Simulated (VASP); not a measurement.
# Where the states of SiO₂ lie

SiO₂, trigonal, space group P3₁21 (No. 152), with a = 4.918 Å and c = 5.425 Å. Computed with r²SCAN in VASP (a plane-wave cutoff of 520 eV and 11 × 11 × 9 k-points). The cell was relaxed with r²SCAN. Zero is the top of the valence band.

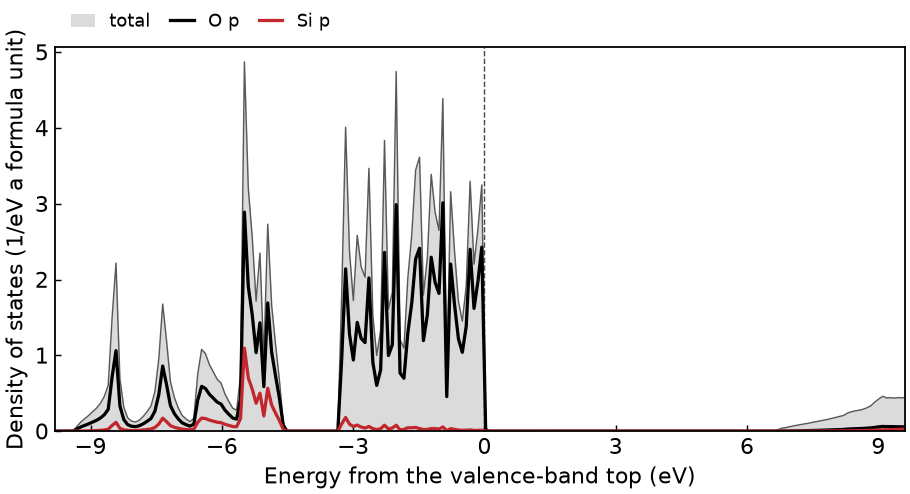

On the mesh of the run the filled and the empty states are 6.60 eV apart. From about −3.3 eV up to zero the filled states follow one another without a break and hold 8 electrons a formula unit; taken together they are mostly O p (about 65 %). Below them, between −9.3 and −4.6 eV, lie states for 4 electrons: mostly O p (about 55 %), then Si p (15 %). The run's other 4 electrons a formula unit lie deeper. r²SCAN as a rule gives too small a gap, so the measured one is probably larger. Shares are parts of the total, and like the curves by orbital they count only what lies inside spheres round the atoms.

The run (VASP, SCF and DOS, r2SCAN, SiO2, 9 atoms, k-mesh 11×11×9, cutoff 520 eV) took 20 min on 2 MPI ranks of AMD EPYC 7R43 (Zen 3), shared host.
